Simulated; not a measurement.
# Single-point calculation, with input and output: CH$_{8}$Si$_{2}$

- system: CH$_{8}$Si$_{2}$
- method: RKS B97M-V/def2-TZVPP

The geometry comes from this level: PBE0-D4/def2-TZVP.

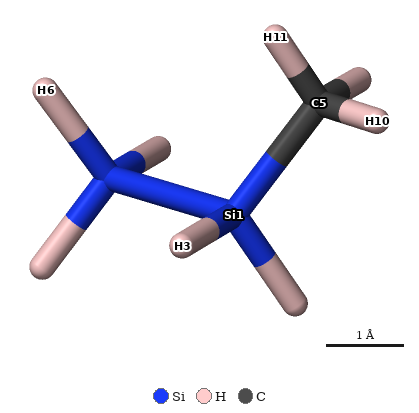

The input geometry (stick view, seen at a tilt; atoms are numbered from 1 in the order of the input).

### Summary

```csv
quantity,value
outcome,converged
total energy,−16919.7243 eV
SCF solution under orbital rotations,stable
hardware,"8 threads of Intel Xeon, 31 GiB of memory available, shared host"
wall time,1.6 s (CPU time 10 s)
peak memory,0.6 GiB
```

### Input
```yaml
crystal:
  periodic: [false, false, false]
  atoms:
    - {symbol: Si, position_ang: [-0.785398, -0.611779, 0.140241]}
    - {symbol: H, position_ang: [-2.084005, -1.207185, -0.285625]}
    - {symbol: H, position_ang: [-0.611135, -0.912236, 1.589944]}
    - {symbol: Si, position_ang: [-0.894474, 1.709854, -0.136988]}
    - {symbol: C, position_ang: [0.623974, -1.357800, -0.849218]}
    - {symbol: H, position_ang: [0.375458, 2.349886, 0.306154]}
    - {symbol: H, position_ang: [-2.012573, 2.291447, 0.654452]}
    - {symbol: H, position_ang: [-1.106201, 2.054647, -1.570485]}
    - {symbol: H, position_ang: [0.498292, -1.156408, -1.915251]}
    - {symbol: H, position_ang: [0.663342, -2.440328, -0.709225]}
    - {symbol: H, position_ang: [1.582308, -0.938555, -0.535156]}
basis:
  gaussian: {orbitals: def2-TZVPP}
hamiltonian: {xc: {name: B97M-V}}
```

Launch command:
```bash
dft run in.yaml --threads 8 --pin off --events-out ev --progress --plain --max-ram 19148MiB
```

### What the program printed
```
Functional definition: B97M-V
  name "B97M-V"
  cite "Mardirossian & Head-Gordon, J. Chem. Phys. 142, 074111 (2015) doi:10.1063/1.4907719"
  cite "Becke, J. Chem. Phys. 107, 8554 (1997) doi:10.1063/1.475007"
  cite "Vydrov & Van Voorhis, J. Chem. Phys. 133, 244103 (2010) doi:10.1063/1.3521275"
  # Of w^i u^j: cxij and so on, Table III.
  parameter cx00 = 1.000
  parameter cx01 = 1.308
  parameter cx02 = 1.901
  parameter cx10 = 0.416
  parameter cx11 = 3.070
  parameter css00 = 1.000
  parameter css02 = -1.855
  parameter css10 = -5.668
  parameter css32 = -20.497
  parameter css42 = -20.364
  parameter cos00 = 1.000
  parameter cos01 = 1.573
  parameter cos03 = -6.298
  parameter cos10 = 2.535
  parameter cos32 = -6.427
  parameter b = 6.0
  parameter c = 0.01
  gx(w, u) = cx00 + cx01*u + cx02*u^2 + (cx10 + cx11*u)*w
  gss(w, u) = css00 + css02*u^2 + css10*w + (css32*w^3 + css42*w^4)*u^2
  gos(w, u) = cos00 + cos01*u + cos03*u^3 + cos10*w + cos32*w^3*u^2
  exchange = spin_sum(e_x_unif_s*gx(b97_w, b97_u_x))
  correlation = spin_sum(e_c_pw_mod_same_spin*gss(b97_w, b97_u_same))
      + integral(e_c_pw_mod_opposite_spin*gos(b97_w_opposite, b97_u_opposite)) + vv10(b, c)
1228 factors; their error is unknown
mean field evaluation 1: about -16913.5614 eV, gradient 5.0e1 eV
mean field evaluation 2: about -16908.1547 eV, gradient 6.3e1 eV
mean field evaluation 4: about -16919.7333 eV, gradient 2.6e0 eV
mean field evaluation 8: about -16919.7647 eV, gradient 4.5e-2 eV
mean field evaluation 16: about -16919.7242 eV, gradient 1.6e-4 eV
mean field -16919.72422156 eV, -621.7883965414 hartree, gradient 4.8e-5 eV, S^2 0.000000; 0 other end points of the search recorded, 0 dependent functions left out
reference -16919.72429379 eV, -621.7883991957 hartree; 21, 21 occupied and 206, 206 virtual orbitals, 1228 factors
Total energy: -16919.72429379 eV, -621.7883991957 hartree
```
